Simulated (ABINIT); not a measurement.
**Rpa calculation of SnSe (part 1 of 4)**

The run: rpa calculation of SnSe (2 atoms in the cell). Method and program: Kohn-Sham DFT of a periodic cell, LDA, PseudoDojo NC SR LDA v0.4.1 standard, RPA, no spin polarisation (ABINIT 10.8.3).

The structure derives from an entry of the Crystallography Open Database.

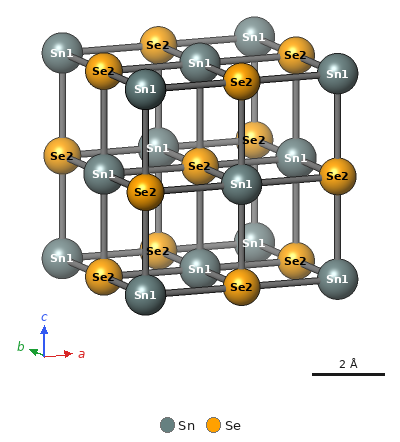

Figure 1. The structure as given in the input (ball-and-stick view of the cell 4 times as large as that of the calculation, set on its symmetry axes, seen slightly off an axis; atoms are numbered from 1 in the order of the input). An atom can appear more than once, as a periodic image. Near neighbours in the periodic cell (some may lie outside the picture): Sn has 6 Se at 2.94 Å; Se has 6 Sn at 2.94 Å.

**Key numbers**

```json
{"quantity": "outcome", "value": "converged"}
{"quantity": "space group (tolerance 0.01 Å)", "value": "Fm-3m (225)"}
{"quantity": "electrons treated", "value": "30"}
{"quantity": "gap on the k-point mesh", "value": "0.89 eV"}
{"quantity": "hardware", "value": "4 threads of Arm Neoverse V2, 24 GiB of memory available, shared host"}
{"quantity": "wall time", "value": "6 min (CPU time 24 min)"}
{"quantity": "peak memory", "value": "1 GiB"}
```

Further notes kept with the run: Slow version without MPI-IO support. Processors send data to master. Points of doubt noted for this run: k mesh coarse for many body; rpa lacks q0 head.

**Input**
```
# Datasets
ndtset 5

# Pseudopotentials
pp_dirpath "./"
pseudos "Sn.upf, Se.upf"

# Structure
acell 3*1.0
rprim
     0.0000000000     5.5568258221     5.5568258221
     5.5568258221     0.0000000000     5.5568258221
     5.5568258221     5.5568258221     0.0000000000
ntypat 2
znucl 50 34
natom 2
typat 1 2
chkprim 0
chksymtnons 0
tolsym 1.0e-6
xred
            0.0            0.0            0.0
            1/2            1/2            1/2

# Plane-wave basis
ecut 43.0
ecutsm 0.5

# k points
kptopt 1
ngkpt 4 4 4
nshiftk 1
shiftk 0.0 0.0 0.0
istwfk *1

# Exchange and correlation
ixc 7

# Bands and occupations
occopt 1

# SCF cycle
nstep 80
diemac 6.0

# Output
iomode 3
prteig 0
prtebands 0

# Dataset 1: ground state
nband1 15
tolvrs1 1.0e-12
prtden1 1
prtwf1 0

# Dataset 2: empty bands at fixed density
iscf2 -2
getden2 1
nband2 176
nbdbuf2 16
tolwfr2 1.0e-12
nstep2 120
prtden2 0

# Dataset 3: screening
optdriver3 3
getwfk3 2
nband3 74
ecuteps3 4.8
ecutwfn3 26.0
inclvkb3 2
gwcalctyp3 1
gwrpacorr3 1
nfreqim3 12

# Dataset 4: screening
optdriver4 3
getwfk4 2
nband4 114
ecuteps4 6.4
ecutwfn4 26.0
inclvkb4 2
gwcalctyp4 1
gwrpacorr4 1
nfreqim4 12

# Dataset 5: screening
optdriver5 3
getwfk5 2
nband5 160
ecuteps5 8.0
ecutwfn5 26.0
inclvkb5 2
gwcalctyp5 1
gwrpacorr5 1
nfreqim5 12
```

Launch command:
```bash
mpirun --bind-to none -np 4 abinit run.abi > log 2>&1
```

**Output**
```
.Version 10.8.3 of ABINIT
 DATASET    1 : space group Fm -3 m (#225); Bravais cF (face-center cubic)
================================================================================
 Values of the parameters that define the memory need for DATASET  1.
     intxc =       0    ionmov =       0      iscf =       7    lmnmax =       6
     lnmax =       6     mgfft =      48  mpssoang =       3    mqgrid =    3001
     natom =       2  nloc_mem =       1    nspden =       1   nspinor =       1
    nsppol =       1      nsym =      48    n1xccc =    2501    ntypat =       2
    occopt =       1   xclevel =       1
       mpw =        4656          nfft =      110592          nkpt =           8
================================================================================
================================================================================

 DATASET    2 : space group Fm -3 m (#225); Bravais cF (face-center cubic)
================================================================================
 Values of the parameters that define the memory need for DATASET  2.
     intxc =       0    ionmov =       0      iscf =      -2    lmnmax =       6
     lnmax =       6     mgfft =      48  mpssoang =       3    mqgrid =    3001
     natom =       2  nloc_mem =       1    nspden =       1   nspinor =       1
    nsppol =       1      nsym =      48    n1xccc =    2501    ntypat =       2
    occopt =       1   xclevel =       1
       mpw =        4656          nfft =      110592          nkpt =           8
================================================================================
================================================================================

 DATASET    3 : space group Fm -3 m (#225); Bravais cF (face-center cubic)
================================================================================
 Values of the parameters that define the memory need for DATASET  3.
     intxc =       0    ionmov =       0      iscf =       7    lmnmax =       6
     lnmax =       6     mgfft =      40  mpssoang =       3    mqgrid =    3001
     natom =       2  nloc_mem =       1    nspden =       1   nspinor =       1
    nsppol =       1      nsym =      48    n1xccc =    2501    ntypat =       2
    occopt =       1   xclevel =       1
       mpw =        2200          nfft =       64000          nkpt =           8
================================================================================
================================================================================

 DATASET    4 : space group Fm -3 m (#225); Bravais cF (face-center cubic)
================================================================================
 Values of the parameters that define the memory need for DATASET  4.
     intxc =       0    ionmov =       0      iscf =       7    lmnmax =       6
     lnmax =       6     mgfft =      40  mpssoang =       3    mqgrid =    3001
     natom =       2  nloc_mem =       1    nspden =       1   nspinor =       1
    nsppol =       1      nsym =      48    n1xccc =    2501    ntypat =       2
    occopt =       1   xclevel =       1
       mpw =        2200          nfft =       64000          nkpt =           8
================================================================================
================================================================================

 DATASET    5 : space group Fm -3 m (#225); Bravais cF (face-center cubic)
================================================================================
 Values of the parameters that define the memory need for DATASET  5.
     intxc =       0    ionmov =       0      iscf =       7    lmnmax =       6
     lnmax =       6     mgfft =      40  mpssoang =       3    mqgrid =    3001
     natom =       2  nloc_mem =       1    nspden =       1   nspinor =       1
    nsppol =       1      nsym =      48    n1xccc =    2501    ntypat =       2
    occopt =       1   xclevel =       1
       mpw =        2200          nfft =       64000          nkpt =           8
================================================================================
================================================================================

--------------------------------------------------------------------------------
------------- Echo of variables that govern the present computation ------------
--------------------------------------------------------------------------------
 -outvars: echo values of preprocessed input variables --------
            acell      1.0000000000E+00  1.0000000000E+00  1.0000000000E+00 Bohr
              amu      1.18710000E+02  7.89600000E+01
          chkprim           0
      chksymtnons           0
           diemac      6.00000000E+00
             ecut1     4.30000000E+01 Hartree
             ecut2     4.30000000E+01 Hartree
             ecut3     2.60000000E+01 Hartree
             ecut4     2.60000000E+01 Hartree
             ecut5     2.60000000E+01 Hartree
          ecuteps1     0.00000000E+00 Hartree
          ecuteps2     0.00000000E+00 Hartree
          ecuteps3     4.80000000E+00 Hartree
          ecuteps4     6.40000000E+00 Hartree
          ecuteps5     8.00000000E+00 Hartree
           ecutsm      5.00000000E-01 Hartree
          ecutwfn1     0.00000000E+00 Hartree
          ecutwfn2     0.00000000E+00 Hartree
          ecutwfn3     2.60000000E+01 Hartree
          ecutwfn4     2.60000000E+01 Hartree
          ecutwfn5     2.60000000E+01 Hartree
           getden1          0
           getden2          1
           getden3          0
           getden4          0
           getden5          0
           getwfk1          0
           getwfk2          0
           getwfk3          2
           getwfk4          2
           getwfk5          2
        gwcalctyp1          0
        gwcalctyp2          0
        gwcalctyp3          1
        gwcalctyp4          1
        gwcalctyp5          1
        gwrpacorr1          0
        gwrpacorr2          0
        gwrpacorr3          1
        gwrpacorr4          1
        gwrpacorr5          1
             iscf1          7
             iscf2         -2
             iscf3          7
             iscf4          7
             iscf5          7
              ixc           7
           jdtset        1    2    3    4    5
         kptrlatt        4    0    0      0    4    0      0    0    4
          kptrlen      3.14341538E+01
            natom           2
            nband1         15
            nband2        176
            nband3         74
            nband4        114
            nband5        160
           nbdbuf1          0
           nbdbuf2         16
           nbdbuf3          0
           nbdbuf4          0
           nbdbuf5          0
           ndtset           5
          nfreqim1         -1
          nfreqim2         -1
          nfreqim3         12
          nfreqim4         12
          nfreqim5         12
            ngfft1         48      48      48
            ngfft2         48      48      48
            ngfft3         40      40      40
            ngfft4         40      40      40
            ngfft5         40      40      40
             nkpt           8
           npweps1          0
           npweps2          0
           npweps3        169
           npweps4        283
           npweps5        339
            nstep1         80
            nstep2        120
            nstep3         80
            nstep4         80
            nstep5         80
             nsym          48
           ntypat           2
        optdriver1          0
        optdriver2          0
        optdriver3          3
        optdriver4          3
        optdriver5          3
           prtden1          1
           prtden2          0
           prtden3          1
           prtden4          1
           prtden5          1
        prtebands           0
           prteig           0
            prtwf1          0
            prtwf2          1
            prtwf3          1
            prtwf4          1
            prtwf5          1
            rprim      0.0000000000E+00  5.5568258221E+00  5.5568258221E+00
                       5.5568258221E+00  0.0000000000E+00  5.5568258221E+00
                       5.5568258221E+00  5.5568258221E+00  0.0000000000E+00
          spgroup         225
           tolsym      1.00000000E-06
           tolvrs1     1.00000000E-12
           tolvrs2     0.00000000E+00
           tolvrs3     0.00000000E+00
           tolvrs4     0.00000000E+00
           tolvrs5     0.00000000E+00
           tolwfr1     0.00000000E+00
           tolwfr2     1.00000000E-12
           tolwfr3     0.00000000E+00
           tolwfr4     0.00000000E+00
           tolwfr5     0.00000000E+00
            typat      1  2
           xangst      0.0000000000E+00  0.0000000000E+00  0.0000000000E+00
                       2.9405455880E+00  2.9405455880E+00  2.9405455880E+00
            xcart      0.0000000000E+00  0.0000000000E+00  0.0000000000E+00
                       5.5568258221E+00  5.5568258221E+00  5.5568258221E+00
             xred      0.0000000000E+00  0.0000000000E+00  0.0000000000E+00
                       5.0000000000E-01  5.0000000000E-01  5.0000000000E-01
            znucl       50.00000   34.00000

================================================================================

 chkinp: Checking input parameters for consistency, jdtset=   1.

 chkinp: Checking input parameters for consistency, jdtset=   2.

 chkinp: Checking input parameters for consistency, jdtset=   3.

 chkinp: Checking input parameters for consistency, jdtset=   4.

 chkinp: Checking input parameters for consistency, jdtset=   5.

================================================================================
== DATASET  1 ==================================================================

--- !DatasetInfo
iteration_state: {dtset: 1, }
dimensions: {natom: 2, nkpt: 8, mband: 15, nsppol: 1, nspinor: 1, nspden: 1, mpw: 4656, }
cutoff_energies: {ecut:  43.0, pawecutdg:  -1.0, }
electrons: {nelect:   3.00000000E+01, charge:   0.00000000E+00, occopt:   1.00000000E+00, tsmear:   1.00000000E-02, }
meta: {optdriver: 0, ionmov: 0, optcell: 0, iscf: 7, paral_kgb: 0, }
...

 Exchange-correlation functional for the present dataset will be:
  LDA: Perdew-Wang 92 LSD fit to Ceperley-Alder data - ixc=7
  J.P.Perdew and Y.Wang, PRB 45, 13244 (1992)

 Real(R)+Recip(G) space primitive vectors, cartesian coordinates (Bohr,Bohr^-1):
 R(1)=  0.0000000  5.5568258  5.5568258  G(1)= -0.0899794  0.0899794  0.0899794
 R(2)=  5.5568258  0.0000000  5.5568258  G(2)=  0.0899794 -0.0899794  0.0899794
 R(3)=  5.5568258  5.5568258  0.0000000  G(3)=  0.0899794  0.0899794 -0.0899794
 Unit cell volume ucvol=  3.4317082E+02 bohr^3
 Angles (23,13,12)=  6.00000000E+01  6.00000000E+01  6.00000000E+01 degrees

 getcut: wavevector=  0.0000  0.0000  0.0000  ngfft=  48  48  48
         ecut(hartree)=     43.000   => boxcut(ratio)=   2.06919

--- Pseudopotential description ------------------------------------------------
- pspini: atom type   1  psp file is ./Sn.upf
  50.00000  14.00000  180309                  znucl, zion, pspdat
12 -1012 2 -1 1608                            pspcod,pspxc,lmax,lloc,mmax
     nproj     2     2     2

- pspini: atom type   2  psp file is ./Se.upf
  34.00000  16.00000  180309                  znucl, zion, pspdat
12 -1012 2 -1 1198                            pspcod,pspxc,lmax,lloc,mmax
     nproj     2     2     2

   1.82573548E+03                                ecore*ucvol(ha*bohr**3)
--------------------------------------------------------------------------------

================================================================================

--- !BeginCycle
iteration_state: {dtset: 1, }
solver: {iscf: 7, nstep: 80, nline: 4, wfoptalg: 0, }
tolerances: {tolvrs: 1.00E-12, }
...

     iter   Etot(hartree)      deltaE(h)  residm     vres2
 ETOT  1  -196.65114193747    -1.967E+02 9.116E-01 6.595E+02
 ETOT  2  -199.70122664306    -3.050E+00 1.088E-01 7.435E+02
 ETOT  3  -199.78041937962    -7.919E-02 5.162E-03 1.354E+02
 ETOT  4  -199.79157566310    -1.116E-02 1.417E-03 3.205E+01
 ETOT  5  -199.79394981789    -2.374E-03 1.240E-03 1.331E+01
 ETOT  6  -199.79540990783    -1.460E-03 2.149E-04 4.505E-01
 ETOT  7  -199.79548067450    -7.077E-05 8.114E-05 1.095E-02
 ETOT  8  -199.79548684747    -6.173E-06 1.437E-05 4.109E-05
 ETOT  9  -199.79548801121    -1.164E-06 4.646E-06 3.557E-05
 ETOT 10  -199.79548829209    -2.809E-07 8.180E-07 2.070E-07
 ETOT 11  -199.79548835831    -6.622E-08 2.644E-07 2.198E-08
 ETOT 12  -199.79548837413    -1.583E-08 4.650E-08 1.489E-09
 ETOT 13  -199.79548837793    -3.797E-09 1.511E-08 7.402E-10
 ETOT 14  -199.79548837884    -9.076E-10 2.656E-09 8.501E-10
 ETOT 15  -199.79548837906    -2.229E-10 8.677E-10 3.448E-09
 ETOT 16  -199.79548837911    -4.752E-11 1.522E-10 7.922E-11
 ETOT 17  -199.79548837913    -1.782E-11 5.002E-11 6.692E-10
 ETOT 18  -199.79548837913     1.933E-12 8.800E-12 2.957E-11
 ETOT 19  -199.79548837912     1.279E-12 2.886E-12 1.399E-12
 ETOT 20  -199.79548837913    -4.775E-12 5.085E-13 1.581E-13

 At SCF step   20       vres2   =  1.58E-13 < tolvrs=  1.00E-12 =>converged.

 Cartesian components of stress tensor (hartree/bohr^3)
  sigma(1 1)=  4.05822015E-05  sigma(3 2)=  0.00000000E+00
  sigma(2 2)=  4.05822015E-05  sigma(3 1)=  0.00000000E+00
  sigma(3 3)=  4.05822015E-05  sigma(2 1)=  0.00000000E+00
```
